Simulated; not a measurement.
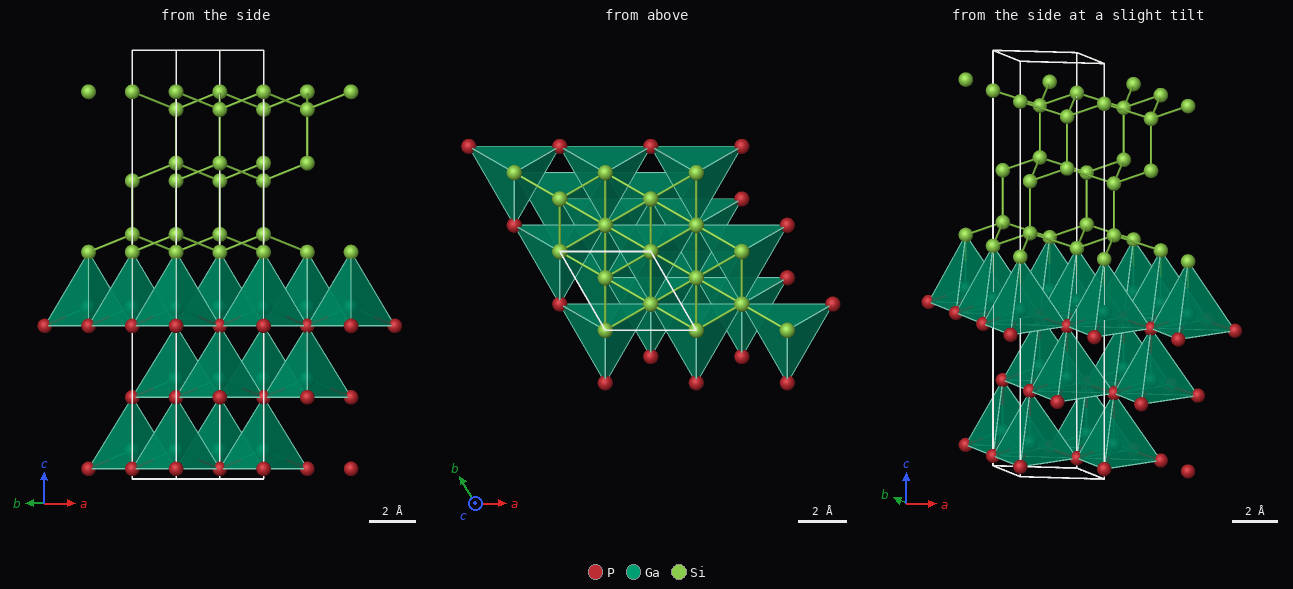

A polyhedral picture of a periodic stack of two materials, seen from the side, from above and from the side at a slight tilt; the box is the simulation cell in a reduced setting, and 2×2 cells are drawn in the plane (a layer on the cell's face shows at both ends).

> What is joined to what, and on which faces?

GaP (1 1 1) (F-43m, 6 atoms) and Si (1 1 1) (Fd-3m, 6 atoms).

> Give the in-plane cell and the period of the stack.

The in-plane vectors are 3.85 and 3.85 Å long, those of GaP, to which Si is strained; the stack repeats after 18.8 Å.

The atoms and the stacking vector were relaxed with DFT PBEsol, scalar-relativistic, plane waves, PAW, the in-plane cell held. The two parents, named as they started, are listed structures, not always the stable forms, and thin layers can change their stacking on relaxation.

Cost: the PBEsol cell relaxation behind this (12 atoms in its input) took 6.2 min on one thread (processor not recorded). The program was a development build.
